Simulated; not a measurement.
# Run report: Cs$_{3}$Bi, single-point calculation

- system: Cs$_{3}$Bi (Fm-3m, 4 atoms in the cell)
- method: DFT PBE, scalar-relativistic, plane waves, PAW, no spin polarisation

The structure derives from a Materials Project entry. Figures and captions count atoms from 1; the log counts them from 0 in places.

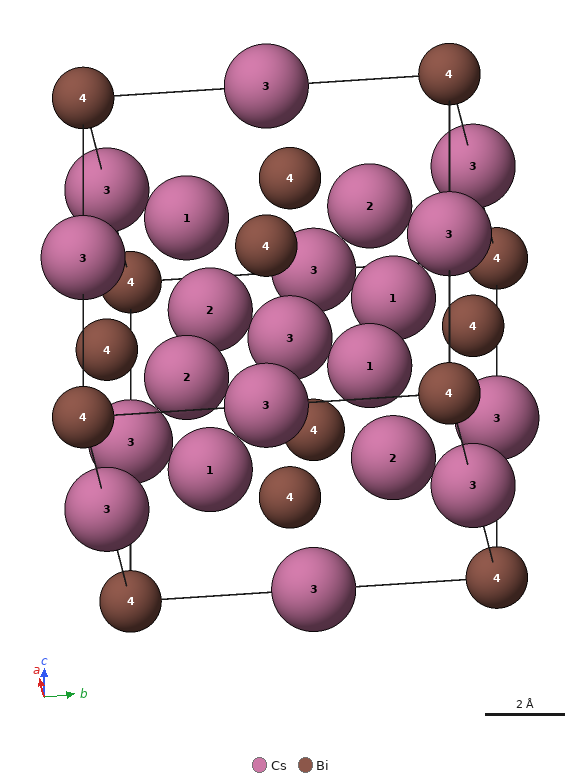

The structure as given in the input (spheres-only view of the cell 4 times as large as that of the calculation, set on its symmetry axes, seen at an oblique angle; atoms are numbered from 1 in the order of the input).

## Input file
```yaml
crystal:
  lattice:
    - [0.0, 4.696593825, 4.696593825]
    - [4.696593825, 0.0, 4.696593825]
    - [4.696593825, 4.696593825, 0.0]
  atoms:
    - { symbol: Cs, position: [0.25, 0.25, 0.25] }
    - { symbol: Cs, position: [0.75, 0.75, 0.75] }
    - { symbol: Cs, position: [0.5, 0.5, 0.5] }
    - { symbol: Bi, position: [0.0, 0.0, 0.0] }
basis:
  ecutwfc: 500
  fft_grid_basis: typed
kpoints:
  mp_grid: { grid: [6, 6, 6] }
hamiltonian:
  xc: pbe
  pseudopotentials: { kind: paw }
scf:
  occupations: { method: gaussian, width: 0.05 }
output:
  forces: true
  stress: true
  eigenvalues: true
  bader: true
  write_density: true
  volumetric_format: npy
  elf: true
```

Machine: 1 thread of Arm Neoverse V2, 112 GiB of memory available, shared host.

Launched with:
```bash
dft run input.yaml --threads 1 --pin off --max-ram 2560MiB --backend cpu --events-out ev --progress --plain --runs-dir out
```

## The program's output
```
Engine: dft, aarch64-unknown-linux-gnu
Pseudopotentials: kind: paw
Pseudopotential: Cs, paw, valence charge 9, recommended cutoff 420 eV (normal), Cs.paw
Pseudopotential: Bi, paw, valence charge 15, recommended cutoff 420 eV (normal), Bi.paw
Functional definition: PBE
  parameter kappa = 0.804
  parameter beta = 0.06672455060314922
  exchange = pbe_x(kappa = kappa, mu = beta*pi^2/3)
  correlation = pbe_c(beta = beta)
Crystal: 4 atoms, lattice volume = 207.195 Å³
Basis set: ecut = 500 eV, 5209 PW (Γ), exchange–correlation on 100×100×100 points (8 copies of the dense FFT grid, shifted against one another)
Bands: 26, of which v1, the nominal top of the filled ones, is band 21 counted from 1 (20 counted from 0)
Symmetry: 48 space group operations
Space group: Fm-3m (ITA 225), of the structure as read, at distance tolerance 5.9e-5 Å
k-points: 16 of 216
Non-local potential: Cs, projectors of the file, l = 0: 3, l = 1: 2, l = 2: 2, l = 3: 2
Non-local potential: Bi, projectors of the file, l = 0: 2, l = 1: 2, l = 2: 2, l = 3: 2
PAW form: soft (Blöchl's): semilocal exchange-correlation on the pseudo side does not see the compensation charge
PAW one-centre angular grid: Cs, 194 points (default); XC on 64 Gauss nodes
PAW one-centre angular grid: Bi, 590 points (default); XC on 64 Gauss nodes
Initial density: superposition of atomic densities (neutral atoms: chi_scale 0, normalization atom), corrected by the library's trained network
Initial wavefunctions: pseudopotential atomic-orbital guess
Functional: x = pbe(κ = 0.804, μ = 0.2195149727645171), c = pbe(β = 0.06672455060314922)
SCF iter   1: F=—  HF=-29410.140733 eV  |F-HF|=—  |Δ(HF+E_count)|=         —  Δρ=1.57e-3  dr2=2.48e-2  ethr=1.77e-3  ⟨swp⟩=9.0  Hψ=2163  notcnv=0
preconditioner: auto → Resta (q_TF=auto, 2.091 Å⁻¹)  ε∞=2.8  [insulator: Δε(μ)=0.360 eV  Ē_g=9.769 eV  σ=0.050 eV  W_gap=1.00  n_scr=26 (ndim 8)  ℏωp=13.2 eV  f_vac=0.000  D(μ)=0.00/eV (n_scr^D=0)  ε∞_Penn≈2.8]
SCF iter   2: F=—  HF=-29410.137788 eV  |F-HF|=—  |Δ(HF+E_count)|=   2.94e-3  Δρ=5.92e-4  dr2=8.46e-4  ethr=5.91e-5  ⟨swp⟩=2.2  Hψ=788  notcnv=0  defer=1
SCF iter   3: F=—  HF=-29410.137691 eV  |F-HF|=—  |Δ(HF+E_count)|=   9.76e-5  Δρ=2.92e-4  dr2=2.32e-4  ethr=2.01e-6  ⟨swp⟩=2.0  Hψ=695  notcnv=0  defer=2
SCF iter   4: F=—  HF=-29410.137766 eV  |F-HF|=—  |Δ(HF+E_count)|=   7.53e-5  Δρ=7.63e-5  dr2=1.50e-5  ethr=5.53e-7  ⟨swp⟩=2.8  Hψ=713  notcnv=0  defer=1
SCF iter   5: F=—  HF=-29410.137717 eV  |F-HF|=—  |Δ(HF+E_count)|=   4.92e-5  Δρ=1.30e-5  dr2=6.23e-7  ethr=3.56e-8  ⟨swp⟩=2.0  Hψ=608  notcnv=0  defer=1
SCF iter   6: F=-29410.137717 eV  HF=-29410.137717 eV  |F-HF|=4.02e-9  |Δ(HF+E_count)|=   3.61e-7  Δρ=2.28e-6  dr2=2.35e-8  ethr=2.38e-10  ⟨swp⟩=10.5  Hψ=2499  notcnv=0
SCF 1 converged in 6 iterations: F = -29410.137717 eV  dr2 = 2.35e-8
  greatest PAW one-centre occupation: 0.986 electrons in one spin orbital (limit 2), on the Bi atom at site 3 (counted from 0), in its partial waves of l = 2
```

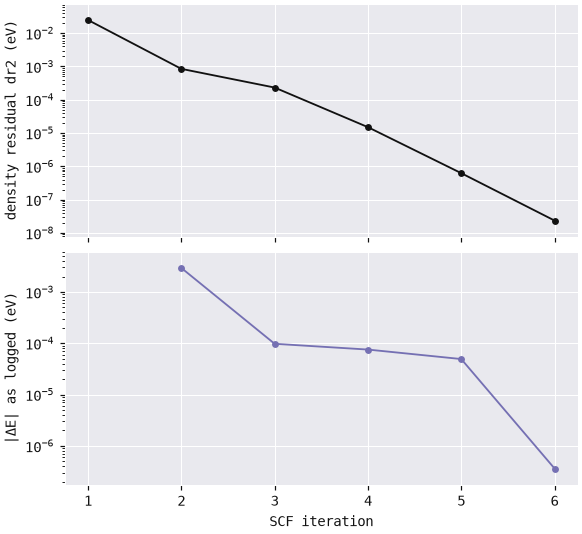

Convergence of the self-consistent field: density residual dr2 and size of the energy change against the SCF iteration. The residual falls at every step.

```
SCF converged after 6 iterations
Free energy (F): -29410.137717 eV
Harris-Foulkes:  -29410.137717 eV  (|F-HF|=4.02e-9)
Internal energy: -29410.137717 eV  (E = F + TS)
E sigma→0 (E₀):  -29410.137717 eV
Entropy (-TS):   -0.000000 eV (-0.000 meV/atom)
Fermi energy:    6.156267 eV
--- Per-component energies (eV) ---
  E_band       = -291.871342
  E_kinetic    = 730.464480
  E_local      = -2631.061753  (includes V_loc(G=0)·N_el)
  E_nonlocal   = 648.634968
  E_hartree    = 916.340860
  E_xc         = -673.589737
  E_vxc        = -523.147248  (∫ρ·V_xc dr)
  E_paw        = -25864.326971  (= ΣΔE_a)
  E_vpaw       = -349.445846  (= ΣTr[D̂ρ^β])
  E_aug_tail   = -0.000279  (compensation charges beyond the density's cutoff)
  E_ewald      = -2536.599285
  E_smearing   = -0.000000  (= −TS)
  E_closure    = 0.000000  (closes the sum)
  Σ components = -29410.137717   (vs F -29410.137717, Δ=0.00e0)
--- Forces (eV/Å), atoms counted from 1 ---
  atom   1  Cs    -0.00000000    -0.00000000    -0.00000000
  atom   2  Cs     0.00000000    -0.00000000     0.00000000
  atom   3  Cs     0.00000000    -0.00000000    -0.00000000
  atom   4  Bi    -0.00000000     0.00000000    -0.00000000
  max |Σ_I F_I| component: 6.94e-18 eV/Å
--- Stress (GPa, compression-positive) ---
        0.336245      -0.000000       0.000000
        0.000000       0.336245       0.000000
        0.000000      -0.000000       0.336245
  P = ⅓ Tr σ = 0.3362 GPa (3.362 kbar)
--- Band table (eV; the first three rows and the last of 16) ---
  k-point 0: bands = ["-17.5138", "-16.6393", "-16.6056", "-14.9603", "-14.9603", "-14.9603", "-14.9542", "-14.9542", "-4.4374", "-4.4374", "-4.4374", "-3.6429", "-3.6429", "-3.6429", "-3.3040", "-3.3040", "-3.3040", "-2.8914", "5.6273", "5.6273", "5.6273", "6.3001", "7.1920", "7.1920", "9.0518", "9.0518"]
  k-point 1: bands = ["-17.5114", "-16.6390", "-16.6090", "-14.9603", "-14.9603", "-14.9601", "-14.9543", "-14.9543", "-4.4526", "-4.4526", "-4.4520", "-3.6176", "-3.6176", "-3.6031", "-3.4336", "-3.3135", "-3.3135", "-2.7685", "5.2978", "5.5933", "5.5933", "7.0279", "7.4847", "7.4847", "8.6816", "8.9520"]
  k-point 2: bands = ["-17.5066", "-16.6363", "-16.6178", "-14.9603", "-14.9603", "-14.9596", "-14.9543", "-14.9543", "-4.4835", "-4.4806", "-4.4806", "-3.6269", "-3.5669", "-3.5669", "-3.4690", "-3.3349", "-3.3349", "-2.6476", "5.1689", "5.5653", "5.5653", "7.9978", "8.1661", "8.1661", "8.2886", "8.8092"]
  k-point 15: bands = ["-17.5010", "-16.6346", "-16.6264", "-14.9602", "-14.9599", "-14.9593", "-14.9542", "-14.9542", "-4.6081", "-4.5201", "-4.4110", "-3.8007", "-3.5377", "-3.4087", "-3.3856", "-3.3636", "-3.3458", "-2.5665", "5.3082", "5.6835", "5.8593", "7.4715", "7.6657", "8.3416", "8.4648", "8.7602"]
--- Bader charges: 4 sites ---
  site symbol  charge [e]  shift [e]
     0     Cs      0.5615     0.0000
     1     Cs      0.5616     0.0000
     2     Cs      0.6247     0.0000
     3     Bi     -1.7478     0.0000
  estimated error of the sums over rays = 5.0e-4 e
```

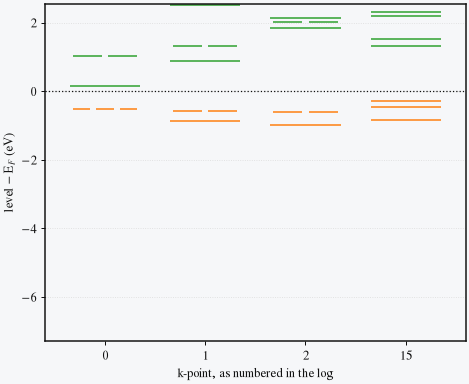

Kohn–Sham levels near the Fermi level (dotted) at the few k-points that the log prints; levels within 0.02 eV of each other stand side by side. Among these points the highest filled and lowest empty levels are 0.44 eV apart; the gap on the full mesh, 0.30 eV, has an edge at a point that isn't printed.

## Results in brief

| quantity | value |
| --- | --- |
| outcome | converged |
| space group (tolerance 0.01 Å) | Fm-3m (225) |
| electrons treated | 42 |
| free energy | −29410.1377 eV |
| Fermi energy | 6.156 eV |
| gap on the k-point mesh | 0.30 eV |
| pressure | 0.34 GPa |
| largest force (length of the vector) | under 0.001 eV/Å |
| wall time | 21 s |
| peak memory | 0.48 GiB |

## Remarks

Spin–orbit coupling is left out, which matters for Bi.
